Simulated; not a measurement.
# How the atoms sit in EuSe

EuSe (space group Fm3̄m, No. 225), a = 5.973 Å. Cell and atoms were relaxed with PBEsol.

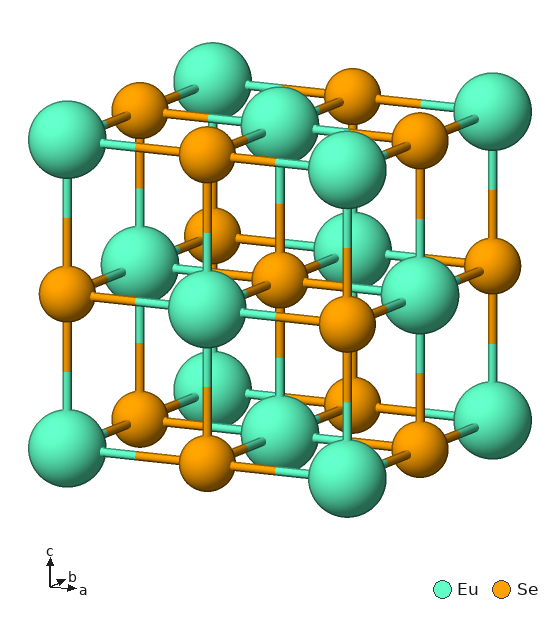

An atom on a face belongs half to this cell, one on an edge a quarter and one at a corner an eighth, since the neighbouring cells share it. That gives:

| element | place | drawn | share of each | atoms |
| --- | --- | --- | --- | --- |
| Eu | at a corner | 8 | 1/8 | 1 |
| Eu | on a face | 6 | 1/2 | 3 |
| Se | on an edge | 12 | 1/4 | 3 |
| Se | inside | 1 | 1 | 1 |

So the cell holds 4 Eu and 4 Se, which is four formula units of EuSe.

Its volume is 213.13 Å³ and the atoms in it weigh 923.74 u, so the density is 923.74 × 1.6605 / 213.13 = 7.20 g/cm³.

The structure is taken as given: this run doesn't tell whether it is the form that the compound takes at room conditions.

The run (cell relaxation, PBEsol, spin-polarised, EuSe, 2 atoms, k-mesh 11×11×11, cutoff 420 eV) took 55 s on 1 thread of Arm Neoverse V1, shared host.
